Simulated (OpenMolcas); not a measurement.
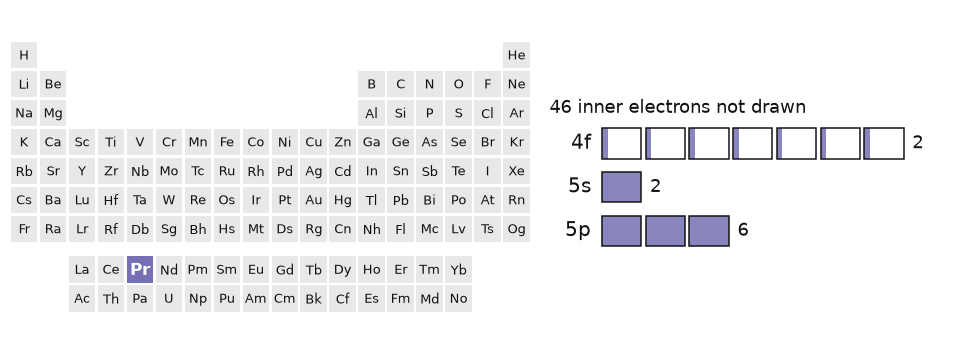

Figure 1. Left, the place of praseodymium in the periodic table; right, the outer shells of the leading configuration of the lowest level: a box for each of the 2l + 1 orbitals, shaded by the share of the shell that is filled, with the electron count at the right.

Multiconfigurational calculation for Pr³⁺ (part 1 of 2)

Pr³⁺, among 6 point charges of −1 e at 2.5 Å, octahedron (Oh), whose field is part of the energies. Computed at this level: state-averaged CASSCF, active space 2 electrons in the shell 4f, basis ANO-RCC-VDZP, DKH2 scalar Hamiltonian, spin-orbit coupling by RASSI with atomic mean-field integrals (OpenMolcas).

## The input
```
&GATEWAY
Coord
1

Pr 0.0 0.0 0.0
Basis=ANO-RCC-VDZP
Group=XYZ
NoMove
AngMom=0.0 0.0 0.0
AMFI
XField
3 Angstrom 0
2.500000 0.000000 0.000000 -1.000000
0.000000 2.500000 0.000000 -1.000000
0.000000 0.000000 2.500000 -1.000000
&SEWARD
&RASSCF
FileOrb=start.orb
Symmetry=1
Spin=3
nActEl=2 0 0
Inactive=15 12
Ras2=0 7
CIRoot=21 21 1
SDav=21
CIMx=300
Iter=120 100
PrWF=0.3
OrbListing=Nothing
MaxOrb=0
>>> COPY $Project.JobIph JOB001
&RASSCF
FileOrb=start.orb
Symmetry=1
Spin=1
nActEl=2 0 0
Inactive=15 12
Ras2=0 7
CIRoot=28 28 1
SDav=28
CIMx=300
Iter=120 100
PrWF=0.3
OrbListing=Nothing
MaxOrb=0
CIOnly
>>> COPY $Project.JobIph JOB002
&RASSI
NrOfJobIphs=2 21 27
1 2 3 4 5 6 7 8 9 10 11 12 13 14 15 16 17 18 19 20 21
1 2 3 4 5 6 7 8 9 10 11 12 13 14 15 16 17 18 19 20 21 22 23 24 25 26 27
IphNames
JOB001
JOB002
EJob
SpinOrbit
DIPRint=1.0
SOCoupling=1000.0
Subsets=2
Property=9
'ANGMOM' 1 'ANGMOM' 2 'ANGMOM' 3 'MLTPL  1' 1 'MLTPL  1' 2 'MLTPL  1' 3
'AMFI' 1 'AMFI' 2 'AMFI' 3
SOProperty=3
'ANGMOM' 1 'ANGMOM' 2 'ANGMOM' 3
```

The file start.orb holds starting orbitals from an earlier step. A driver script formed the levels outside the program, from RASSI's spin-orbit matrix and the active-space energies, averaged over the components of each term or state.

Run as:
```bash
OMP_NUM_THREADS=1 MOLCAS_MEM=2252 MOLCAS_PROJECT=a pymolcas a.inp > a.log  # once for each step of the input, in one work folder
```

## Output (extracts)
```
--- SEWARD ---
Basis set label: PR.ANO-RCC...7S6P4D2F1G.

      Electronic valence basis set:
      ------------------
      Associated Effective Charge  59.000000 au
      Associated Actual Charge     59.000000 au
      Nuclear Model: Point charge

      Shell  nPrim  nBasis  Cartesian Spherical Contaminant
         s      25       7        X
         p      22       6        X
         d      15       4                 X
         f      11       2                 X
         g       4       1                 X
                  Relativistic Douglas-Kroll-Hess integrals:
                    - DKH order of Hamiltonian: 2
                    - DKH order of Properties : 0
                  Atomic mean-field integrals
--- RASSCF ---
Wave function specifications:
      -----------------------------

      Number of closed shell electrons          54
      Number of electrons in active shells       2
      Max number of holes in RAS1 space          0
      Max nr of electrons in RAS3 space          0
      Number of inactive orbitals               27
      Number of active orbitals                  7
      Number of secondary orbitals              34
      Spin quantum number                      1.0
      State symmetry                             1
Orbital specifications:
      -----------------------

      Symmetry species                           1   2
                                                ag  au
      Frozen orbitals                            0   0
      Inactive orbitals                         15  12
      Active orbitals                            0   7
      RAS1 orbitals                              0   0
      RAS2 orbitals                              0   7
      RAS3 orbitals                              0   0
      Secondary orbitals                        21  13
      Deleted orbitals                           0   0
      Number of basis functions                 36  32
      Number of CSFs                            21
      Number of root(s) required                21
      Iter CI   SX   CI       RASSCF       Energy    max ROT     max BLB   max BLB  Level Ln srch  Step   QN
          iter iter root      energy       change     param      element    value   shift minimum  type update
 Nr of preliminary CI iterations:   1
      Total energies have been shifted. Add                -9000.00 au
        1   1    7    0  -232.21204809    0.00E+00  -7.99E-02   10  23 2 -1.77E-01*  0.30   0.00    SX    NO
        2   1    7    0  -232.26346346   -5.14E-02* -3.24E-02   10  23 1  5.59E-02*  0.50   0.00    SX    NO
        3   1    6    0  -232.26816230   -4.70E-03* -5.75E-03    9  25 2  1.32E-02*  0.45   0.00    SX    NO
        4   1    6    0  -232.26854305   -3.81E-04*  2.67E-03   10  23 1  4.08E-03*  0.46   0.00    SX    NO
        5   1    6    0  -232.26858027   -3.72E-05* -4.14E-04   11  21 2  1.49E-03*  0.46   0.91    QN   YES
        6   1    5    0  -232.26858444   -4.18E-06*  1.74E-04   12  22 2  4.05E-04*  0.46   1.33    QN   YES
        7   1    4    0  -232.26858481   -3.67E-07*  3.58E-05   12  16 2  8.87E-05   0.46   1.06    QN   YES
        8   1    4    0  -232.26858483   -1.47E-08*  2.81E-05   12  16 2  3.93E-05   0.46   1.71    QN   YES
        9   1    3    0  -232.26858483   -4.34E-09   5.58E-06   12  22 2 -4.89E-06   0.46   1.02    QN   YES
      Convergence after  9 iterations
       10   1    3    0  -232.26858483   -4.73E-11   5.58E-06   11  24 2 -1.44E-06   0.46   1.02    QN   YES
      Natural orbitals and occupation numbers for root  1
      sym 2:   0.582376   0.396003  -0.000000   0.021621   0.396003   0.582376   0.021621
      Natural orbitals and occupation numbers for root  2
      sym 2:   0.583606  -0.000000   0.022359   0.583606   0.394035   0.394035   0.022359
      Natural orbitals and occupation numbers for root  3
      sym 2:   0.043845   0.345373   0.610783   0.000000   0.610783   0.345373   0.043845
::    RASSCF root number  1 Total energy:  -9232.29659711
::    RASSCF root number  2 Total energy:  -9232.29659711
::    RASSCF root number  3 Total energy:  -9232.29659711
::    RASSCF root number  4 Total energy:  -9232.29609907
::    RASSCF root number  5 Total energy:  -9232.29609907
::    RASSCF root number  6 Total energy:  -9232.29609907
::    RASSCF root number  7 Total energy:  -9232.29533842
::    RASSCF root number  8 Total energy:  -9232.29533842
::    RASSCF root number  9 Total energy:  -9232.29517886
::    RASSCF root number 10 Total energy:  -9232.29517886
::    RASSCF root number 11 Total energy:  -9232.29517886
::    RASSCF root number 12 Total energy:  -9232.26894909
::    RASSCF root number 13 Total energy:  -9232.26894909
::    RASSCF root number 14 Total energy:  -9232.26894909
::    RASSCF root number 15 Total energy:  -9232.26842101
::    RASSCF root number 16 Total energy:  -9232.26842101
::    RASSCF root number 17 Total energy:  -9232.26842101
::    RASSCF root number 18 Total energy:  -9232.26786154
::    RASSCF root number 19 Total energy:  -9232.16866922
::    RASSCF root number 20 Total energy:  -9232.16866922
::    RASSCF root number 21 Total energy:  -9232.16866922
--- RASSCF ---
Wave function specifications:
      -----------------------------

      Number of closed shell electrons          54
      Number of electrons in active shells       2
      Max number of holes in RAS1 space          0
      Max nr of electrons in RAS3 space          0
      Number of inactive orbitals               27
      Number of active orbitals                  7
      Number of secondary orbitals              34
      Spin quantum number                      0.0
      State symmetry                             1
Orbital specifications:
      -----------------------

      Symmetry species                           1   2
                                                ag  au
      Frozen orbitals                            0   0
      Inactive orbitals                         15  12
      Active orbitals                            0   7
      RAS1 orbitals                              0   0
      RAS2 orbitals                              0   7
      RAS3 orbitals                              0   0
      Secondary orbitals                        21  13
      Deleted orbitals                           0   0
      Number of basis functions                 36  32
      Number of CSFs                            28
      Number of root(s) required                28
      Iter CI   SX   CI       RASSCF       Energy    max ROT     max BLB   max BLB  Level Ln srch  Step   QN
          iter iter root      energy       change     param      element    value   shift minimum  type update
 Nr of preliminary CI iterations:   1
        1   1    0    0 -9232.20452099    0.00E+00   0.00E+00   15  28 2 -4.34E-03*  0.00   0.00    SX    NO
      Natural orbitals and occupation numbers for root  1
      sym 2:   0.260707   1.135176   0.027567   0.260707   0.027567   0.027567   0.260707
      Natural orbitals and occupation numbers for root  2
      sym 2:  -0.000000   0.023739   0.714668   0.714668   0.023739   0.261593   0.261593
      Natural orbitals and occupation numbers for root  3
      sym 2:  -0.000000   0.719266   0.023425   0.023425   0.719266   0.257309   0.257309
::    RASSCF root number  1 Total energy:  -9232.26549426
::    RASSCF root number  2 Total energy:  -9232.26523184
::    RASSCF root number  3 Total energy:  -9232.26523184
::    RASSCF root number  4 Total energy:  -9232.26523184
::    RASSCF root number  5 Total energy:  -9232.26505869
::    RASSCF root number  6 Total energy:  -9232.26505869
::    RASSCF root number  7 Total energy:  -9232.26402573
::    RASSCF root number  8 Total energy:  -9232.26402573
::    RASSCF root number  9 Total energy:  -9232.26402573
::    RASSCF root number 10 Total energy:  -9232.20044746
::    RASSCF root number 11 Total energy:  -9232.20044746
::    RASSCF root number 12 Total energy:  -9232.20044746
::    RASSCF root number 13 Total energy:  -9232.19883103
::    RASSCF root number 14 Total energy:  -9232.19883103
::    RASSCF root number 15 Total energy:  -9232.18052517
::    RASSCF root number 16 Total energy:  -9232.18026478
::    RASSCF root number 17 Total energy:  -9232.18026478
::    RASSCF root number 18 Total energy:  -9232.18026478
::    RASSCF root number 19 Total energy:  -9232.17995988
::    RASSCF root number 20 Total energy:  -9232.17995988
::    RASSCF root number 21 Total energy:  -9232.17995988
::    RASSCF root number 22 Total energy:  -9232.17883521
::    RASSCF root number 23 Total energy:  -9232.17842502
::    RASSCF root number 24 Total energy:  -9232.17842502
::    RASSCF root number 25 Total energy:  -9232.17842502
::    RASSCF root number 26 Total energy:  -9232.17828933
::    RASSCF root number 27 Total energy:  -9232.17828933
::    RASSCF root number 28 Total energy:  -9232.01231083
```

(Continued in part 2.) Outcome of the run: converged.

Run time: the OpenMolcas run behind this took 16 s (wall time) on one thread (processor not recorded).
